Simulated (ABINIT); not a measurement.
# Be2C (Fm-3m): G0W0 in ABINIT against the screening cutoff in the self-energy

Aim: move the screening cutoff in the self-energy of a G0W0 run on Be2C (Fm-3m) over a wide range.

Program: ABINIT 10.8.3. Level of theory: PBE and many-body steps on it, plane waves. Results are calculated unless marked as measured.

The database entry behind the starting cell differs from later determinations by our own check (0.1 to 0.3 % short, probably kX units), so it need not match the best structure at ambient conditions.

## 1. The structure

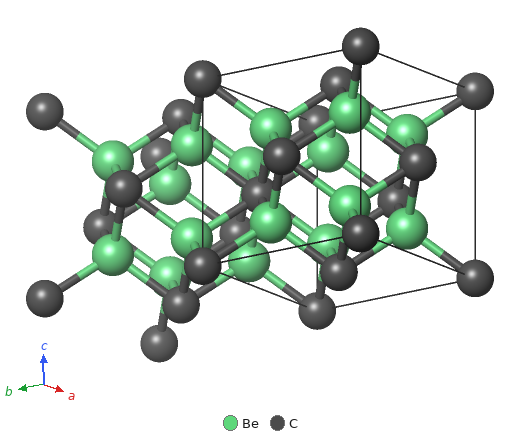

The starting structure, seen from a free direction (beryllium green, carbon dark grey). 1×2×1 cells are drawn. This picture shows the conventional cell, with its axes. Some periodic images of atoms are drawn too.

The cell and positions come from the Crystallography Open Database and are kept as given unless a step says otherwise.

## 2. Screening, 4×4×4 mesh, 66 bands, screening to 217.7 eV

This step: ABINIT 10.8.3; RPA screening on PBE, plane waves, norm-conserving pseudopotentials.

The RPA dielectric matrix is built and inverted for each q.

The input, run.abi:

```
acell 3*1.0 Angstrom
rprim 
  -0.000000000000 2.165000000000 2.165000000000
  2.165000000000 0.000000000000 2.165000000000
  2.165000000000 2.165000000000 -0.000000000000
ntypat 2
znucl 4 6
natom 3
typat 1 1 2
xred 
  0.250000000000 0.250000000000 0.250000000000
  0.750000000000 0.750000000000 0.750000000000
  0.000000000000 0.000000000000 0.000000000000
pp_dirpath "pseudos"
pseudos "Be.upf, C.upf"
ecut 38
ngkpt 4 4 4
nshiftk 1
shiftk 0 0 0
kptopt 1
chksymbreak 0
istwfk *1
occopt 1
irdwfk 1
optdriver 3
nband 66
ecuteps 8
inclvkb 2
awtr 1
symchi 1
indata_prefix "in"
outdata_prefix "out"
tmpdata_prefix "tmp"
```

Command:

```
$ OMP_NUM_THREADS=1 mpirun -n 4 abinit run.abi > log
```

The program printed:

```text
.Version 10.8.3 of ABINIT. v10.8.2 released Aug 2026.

 Symmetries : space group Fm -3 m (#225); Bravais cF (face-center cubic)
[... echo of the input left out ...]
== DATASET  1 ==================================================================
-   mpi_nproc: 4, omp_nthreads: 1 (-1 if OMP is not activated)

--- !DatasetInfo
iteration_state: {dtset: 1, }
dimensions: {natom: 3, nkpt: 8, mband: 66, nsppol: 1, nspinor: 1, nspden: 1, mpw: 1540, }
cutoff_energies: {ecut:  38.0, pawecutdg:  -1.0, }
electrons: {nelect:   1.20000000E+01, charge:   0.00000000E+00, occopt:   1.00000000E+00, tsmear:   1.00000000E-02, }

 SCREENING: Calculation of the susceptibility and dielectric matrices

 Based on a program developped by R.W. Godby, V. Olevano, G. Onida, and L. Reining.
 Incorporated in ABINIT by V. Olevano, G.-M. Rignanese, and M. Torrent.
.Using double precision arithmetic ; gwpc =  8

[... cell and pseudopotentials left out ...]
--------------------------------------------------------------------------------

 ==== K-mesh for the wavefunctions ====
 Number of points in the irreducible wedge :     8
[... list of points left out ...]
 Together with 48 symmetry operations and time-reversal symmetry
 yields    64 points in the full Brillouin Zone.

 ==== Q-mesh for the screening function ====
 Number of points in the irreducible wedge :     8
[... list of points left out ...]
 Together with 48 symmetry operations and time-reversal symmetry
 yields    64 points in the full Brillouin Zone.

 setmesh: FFT mesh size selected  =    24x   24x   24
          total number of points  =        13824

 vcoul_init : cutoff-mode = AUXILIARY_FUNCTION
 q-points for optical limit:   1
     1)      0.000010    0.000020    0.000030

- screening: taking advantage of time-reversal symmetry
- Maximum band index for partially occupied states nbvw = 6
- Remaining bands to be divided among processors   nbcw = 60
- Number of bands treated by each node ~15

 Number of electrons calculated from density =   12.0000; Expected =   12.0000
 average of density, n =  0.087616
 r_s =    1.3967
 omega_plasma =   28.5526 [eV]

 calculating chi0 at frequencies [eV] :
  1    0.000000E+00    0.000000E+00
  2    0.000000E+00    2.855263E+01

--------------------------------------------------------------------------------
  q-point number  1        q = ( 0.000000, 0.000000, 0.000000) [r.l.u.]
--------------------------------------------------------------------------------
[... chi0 elements left out ...]
 For q-point:  0.000010 0.000020 0.000030
  dielectric constant =   8.2650
  dielectric constant without local fields =   9.0220

  Average fulfillment of the sum rule on Im[epsilon] for q-point    1 :     77.96  [%]
[... wings left out ...]
  q-point number  2        q = ( 0.250000, 0.000000, 0.000000) [r.l.u.]
--------------------------------------------------------------------------------
[... chi0 elements left out ...]
  Average fulfillment of the sum rule on Im[epsilon] for q-point    2 :     87.71  [%]

 [... 6 further q-points ...]
```

Elapsed: 5.4 s, on 4 MPI ranks of Arm Neoverse V2, shared host; peak memory 0.44 GiB; 21 s of CPU time.

This step gave:

```
ε∞ with local fields, on this mesh, along the program's q direction : 8.265
the same without local fields                                       : 9.022
plasma frequency                                                    : 28.55 eV
plane waves in the screening matrix                                 : 169
```

Local fields lower ε∞ by 8 %. On a Γ-centred mesh this coarse the value itself is usually too large, while a short band sum pulls it down.

## 3. 0.8 Ha

This step: G0W0 on PBE, plane waves, norm-conserving pseudopotentials.

run.abi, as its differences from that of step 2:

```diff
@@ -24,8 +24,17 @@
 irdwfk 1
-optdriver 3
+optdriver 4
 nband 66
-ecuteps 8
-inclvkb 2
-awtr 1
-symchi 1
+gwcalctyp 0
+ecutsigx 38
+symsigma 1
+nkptgw 2
+kptgw 
+  0.0000000000 0.0000000000 0.0000000000
+  0.5000000000 0.5000000000 0.0000000000
+bdgw 
+  4 9
+  5 8
+ecuteps 0.8
+irdscr 1
+ppmodel 1
 indata_prefix "in"
```

The program printed:

```text
.Version 10.8.3 of ABINIT. v10.8.2 released Aug 2026.

 Symmetries : space group Fm -3 m (#225); Bravais cF (face-center cubic)
[... echo of the input left out ...]
== DATASET  1 ==================================================================
-   mpi_nproc: 4, omp_nthreads: 1 (-1 if OMP is not activated)

--- !DatasetInfo
iteration_state: {dtset: 1, }
dimensions: {natom: 3, nkpt: 8, mband: 66, nsppol: 1, nspinor: 1, nspden: 1, mpw: 1540, }
cutoff_energies: {ecut:  38.0, pawecutdg:  -1.0, }
electrons: {nelect:   1.20000000E+01, charge:   0.00000000E+00, occopt:   1.00000000E+00, tsmear:   1.00000000E-02, }

 SIGMA: Calculation of the GW corrections

 Based on a program developped by R.W. Godby, V. Olevano, G. Onida, and L. Reining.
 Incorporated in ABINIT by V. Olevano, G.-M. Rignanese, and M. Torrent.
.Using double precision arithmetic ; gwpc =  8

[... cell and pseudopotentials left out ...]
--------------------------------------------------------------------------------

 ==== K-mesh for the wavefunctions ====
 Number of points in the irreducible wedge :     8
[... list of points left out ...]
 Together with 48 symmetry operations and time-reversal symmetry
 yields    64 points in the full Brillouin Zone.

 ==== Q-mesh for screening function ====
 Number of points in the irreducible wedge :     8
[... list of points left out ...]
 Together with 48 symmetry operations and time-reversal symmetry
 yields    64 points in the full Brillouin Zone.

 vcoul_init : cutoff-mode = AUXILIARY_FUNCTION
 q-points for optical limit:   1
     1)      0.000010    0.000020    0.000030
 setmesh: FFT mesh size selected  =    36x   36x   36
          total number of points  =        46656

 Number of electrons calculated from density =   12.0000; Expected =   12.0000
 average of density, n =  0.087616
 r_s =    1.3967
 omega_plasma =   28.5526 [eV]

 === KS Band Gaps ===
  >>>> For spin  1
   Minimum direct gap =   4.1717 [eV], located at k-point      :   0.0000  0.0000  0.0000
   Fundamental gap    =   1.1744 [eV], Top of valence bands at :   0.0000  0.0000  0.0000
                                       Bottom of conduction at :   0.5000  0.5000  0.0000
 SIGMA fundamental parameters:
 PLASMON POLE MODEL  1
 number of plane-waves for SigmaX                 1471
 number of plane-waves for SigmaC and W              1
 number of plane-waves for wavefunctions          1471
 number of bands                                    66
 number of independent spin polarizations            1
 number of spinorial components                      1
 number of k-points in IBZ                           8
 number of q-points in IBZ                           8
 number of symmetry operations                      48
 number of k-points in BZ                           64
 number of q-points in BZ                           64
 number of frequencies for dSigma/dE                 9
 frequency step for dSigma/dE [eV]                0.25
 number of omega for Sigma on real axis              0
 max omega for Sigma on real axis  [eV]           0.00
 zcut for avoiding poles [eV]                     0.10

 EPSILON^-1 parameters (SCR file):
 dimension of the eps^-1 matrix on file            169
 dimension of the eps^-1 matrix used                 1
 number of plane-waves for wavefunctions          1471
 number of bands                                    66
 number of q-points in IBZ                           8
 number of frequencies                               2
 number of real frequencies                          1
 number of imag frequencies                          1

 matrix elements of self-energy operator (all in [eV])

 Perturbative Calculation

--- !SelfEnergy_ee
iteration_state: {dtset: 1, }
kpoint     : [   0.000,    0.000,    0.000, ]
spin       : 1
KS_gap     :    4.172
QP_gap     :    5.720
Delta_QP_KS:    1.549
data: !SigmaeeData |
     Band     E0 <VxcDFT>   SigX SigC(E0)      Z dSigC/dE  Sig(E)    E-E0       E
        4   8.015 -15.028 -17.183   2.529   0.866  -0.154 -14.705   0.324   8.339
        5   8.015 -15.028 -17.183   2.529   0.866  -0.154 -14.705   0.324   8.339
        6   8.015 -15.028 -17.183   2.529   0.866  -0.154 -14.705   0.324   8.339
        7  12.187 -11.931  -6.659  -3.110   0.866  -0.155 -10.059   1.872  14.059
        8  12.187 -11.931  -6.659  -3.110   0.866  -0.155 -10.059   1.872  14.059
        9  12.187 -11.931  -6.659  -3.110   0.866  -0.155 -10.059   1.872  14.059

--- !SelfEnergy_ee
iteration_state: {dtset: 1, }
kpoint     : [   0.500,    0.500,    0.000, ]
spin       : 1
KS_gap     :    5.895
QP_gap     :    7.299
Delta_QP_KS:    1.404
data: !SigmaeeData |
     Band     E0 <VxcDFT>   SigX SigC(E0)      Z dSigC/dE  Sig(E)    E-E0       E
        5   3.294 -13.356 -17.222   3.588   0.848  -0.179 -13.592  -0.236   3.058
        6   3.294 -13.356 -17.222   3.588   0.848  -0.179 -13.592  -0.236   3.058
        7   9.189 -11.110  -6.719  -3.046   0.868  -0.152  -9.943   1.167  10.357
        8  13.803 -12.523  -6.887  -3.570   0.861  -0.161 -10.744   1.779  15.582

== END DATASET(S) ==============================================================
================================================================================

 -outvars: echo values of variables after computation  --------
           etotal      0.0000000000E+00
            nband          66
             nkpt           8
          spgroup         225
 [... the other variables as echoed above ...]

 Calculation completed.
```

It took 1.8 s on 4 MPI ranks; peak memory 0.12 GiB; 7 s of CPU time.

Numbers from this step:

```
G0W0 gap on the points computed              : 2.018 eV
starting gap on the mesh                     : 1.174 eV
k of the valence top                         : 0, 0, 0
k of the conduction bottom                   : 0.5, 0.5, 0
Z at the valence top                         : 0.866
Z at the conduction bottom                   : 0.868
least direct G0W0 gap on the computed points : 5.720 eV
```

## 4. 1.6 Ha

run.abi, as its differences from that of step 3:

```diff
@@ -36,3 +36,3 @@
   5 8
-ecuteps 0.8
+ecuteps 1.6
 irdscr 1
```

The program printed:

```text
.Version 10.8.3 of ABINIT. v10.8.2 released Aug 2026.

 Symmetries : space group Fm -3 m (#225); Bravais cF (face-center cubic)
[... echo of the input left out ...]
== DATASET  1 ==================================================================
-   mpi_nproc: 4, omp_nthreads: 1 (-1 if OMP is not activated)

--- !DatasetInfo
iteration_state: {dtset: 1, }
dimensions: {natom: 3, nkpt: 8, mband: 66, nsppol: 1, nspinor: 1, nspden: 1, mpw: 1540, }
cutoff_energies: {ecut:  38.0, pawecutdg:  -1.0, }
electrons: {nelect:   1.20000000E+01, charge:   0.00000000E+00, occopt:   1.00000000E+00, tsmear:   1.00000000E-02, }

 SIGMA: Calculation of the GW corrections

 Based on a program developped by R.W. Godby, V. Olevano, G. Onida, and L. Reining.
 Incorporated in ABINIT by V. Olevano, G.-M. Rignanese, and M. Torrent.
.Using double precision arithmetic ; gwpc =  8

[... cell and pseudopotentials left out ...]
--------------------------------------------------------------------------------

 ==== K-mesh for the wavefunctions ====
 Number of points in the irreducible wedge :     8
[... list of points left out ...]
 Together with 48 symmetry operations and time-reversal symmetry
 yields    64 points in the full Brillouin Zone.

 ==== Q-mesh for screening function ====
 Number of points in the irreducible wedge :     8
[... list of points left out ...]
 Together with 48 symmetry operations and time-reversal symmetry
 yields    64 points in the full Brillouin Zone.

 vcoul_init : cutoff-mode = AUXILIARY_FUNCTION
 q-points for optical limit:   1
     1)      0.000010    0.000020    0.000030
 setmesh: FFT mesh size selected  =    36x   36x   36
          total number of points  =        46656

 Number of electrons calculated from density =   12.0000; Expected =   12.0000
[...]
number of omega for Sigma on real axis              0
 max omega for Sigma on real axis  [eV]           0.00
 zcut for avoiding poles [eV]                     0.10

 EPSILON^-1 parameters (SCR file):
 dimension of the eps^-1 matrix on file            169
 dimension of the eps^-1 matrix used                15
 number of plane-waves for wavefunctions          1471
 number of bands                                    66
 number of q-points in IBZ                           8
 number of frequencies                               2
 number of real frequencies                          1
 number of imag frequencies                          1

 matrix elements of self-energy operator (all in [eV])

 Perturbative Calculation

--- !SelfEnergy_ee
iteration_state: {dtset: 1, }
kpoint     : [   0.000,    0.000,    0.000, ]
spin       : 1
KS_gap     :    4.172
QP_gap     :    4.961
Delta_QP_KS:    0.789
data: !SigmaeeData |
     Band     E0 <VxcDFT>   SigX SigC(E0)      Z dSigC/dE  Sig(E)    E-E0       E
        4   8.015 -15.028 -17.183   2.257   0.817  -0.223 -14.945   0.083   8.098
        5   8.015 -15.028 -17.183   2.257   0.817  -0.223 -14.945   0.083   8.098
        6   8.015 -15.028 -17.183   2.257   0.817  -0.223 -14.945   0.083   8.098
[...]
--- !SelfEnergy_ee
iteration_state: {dtset: 1, }
kpoint     : [   0.500,    0.500,    0.000, ]
spin       : 1
KS_gap     :    5.895
QP_gap     :    6.679
Delta_QP_KS:    0.783
data: !SigmaeeData |
     Band     E0 <VxcDFT>   SigX SigC(E0)      Z dSigC/dE  Sig(E)    E-E0       E
[...]
7   9.189 -11.110  -6.719  -3.923   0.832  -0.202 -10.721   0.389   9.579
        8  13.803 -12.523  -6.887  -4.619   0.824  -0.214 -11.685   0.838  14.641

== END DATASET(S) ==============================================================
================================================================================

 -outvars: echo values of variables after computation  --------
           etotal      0.0000000000E+00
            nband          66
             nkpt           8
          spgroup         225
 [... the other variables as echoed above ...]

 Calculation completed.
```

It took 1.8 s on 4 MPI ranks; peak memory 0.12 GiB; 6.8 s of CPU time.

This step gave:

* G0W0 gap on the points computed: 1.481 eV
* starting gap on the mesh: 1.174 eV
* k of the valence top: 0, 0, 0
* k of the conduction bottom: 0.5, 0.5, 0
* Z at the valence top: 0.817
* Z at the conduction bottom: 0.832
* least direct G0W0 gap on the computed points: 4.961 eV

## 5. 2.8 Ha

The self-energy is evaluated for the states that the input lists, and the levels follow from it, in one-shot runs by the linearised quasiparticle equation.

run.abi, as its differences from that of step 4:

```diff
@@ -36,3 +36,3 @@
   5 8
-ecuteps 1.6
+ecuteps 2.8
 irdscr 1
```

The program printed:

```text
.Version 10.8.3 of ABINIT. v10.8.2 released Aug 2026.

 Symmetries : space group Fm -3 m (#225); Bravais cF (face-center cubic)
[... echo of the input left out ...]
== DATASET  1 ==================================================================
-   mpi_nproc: 4, omp_nthreads: 1 (-1 if OMP is not activated)

--- !DatasetInfo
iteration_state: {dtset: 1, }
dimensions: {natom: 3, nkpt: 8, mband: 66, nsppol: 1, nspinor: 1, nspden: 1, mpw: 1540, }
cutoff_energies: {ecut:  38.0, pawecutdg:  -1.0, }
[...]
Band     E0 <VxcDFT>   SigX SigC(E0)      Z dSigC/dE  Sig(E)    E-E0       E
[...]
7   9.189 -11.110  -6.719  -4.012   0.829  -0.206 -10.796   0.314   9.503
        8  13.803 -12.523  -6.887  -4.767   0.821  -0.218 -11.810   0.714  14.516

== END DATASET(S) ==============================================================
================================================================================

 -outvars: echo values of variables after computation  --------
           etotal      0.0000000000E+00
            nband          66
             nkpt           8
          spgroup         225
 [... the other variables as echoed above ...]

 Calculation completed.
```

Wall time 2 s (4 MPI ranks); peak memory 0.12 GiB.

Numbers from this step:

- G0W0 gap on the points computed: 1.541 eV
- starting gap on the mesh: 1.174 eV
- k of the valence top: 0, 0, 0
- k of the conduction bottom: 0.5, 0.5, 0
- least direct G0W0 gap on the computed points: 4.991 eV

The gap on the mesh goes from 1.17 eV to 1.54 eV, a correction of +0.37 eV.

(Continued in part 2 of 2.)

[Paths, hosts, dates, memory and timing lines, banners, echoed tables and standing remarks are left out of the program output.]

[Logs are printed without paths, hosts, clocks, repeated set-up lines and the standing remarks that a program may print on its own settings, such as how far it seeks lower states.]

[Runs of the session that timed out or met a known fault of the program may be left out.]

[Hosts, paths, dates, database ids (printed as entryN), source tags and the programs' standing remarks are cut or masked in the printed files.]

[G0W0 gaps are taken among the corrected bands and points alone; a level outside them can change the order at an edge.]

[Where the unnamed code stands beside ABINIT at settings called matched, ABINIT's density can come from a denser mesh and the files from another edition; pairs whose starting gaps differed by over 0.03 eV were left out, so agreement reads better than it is.]
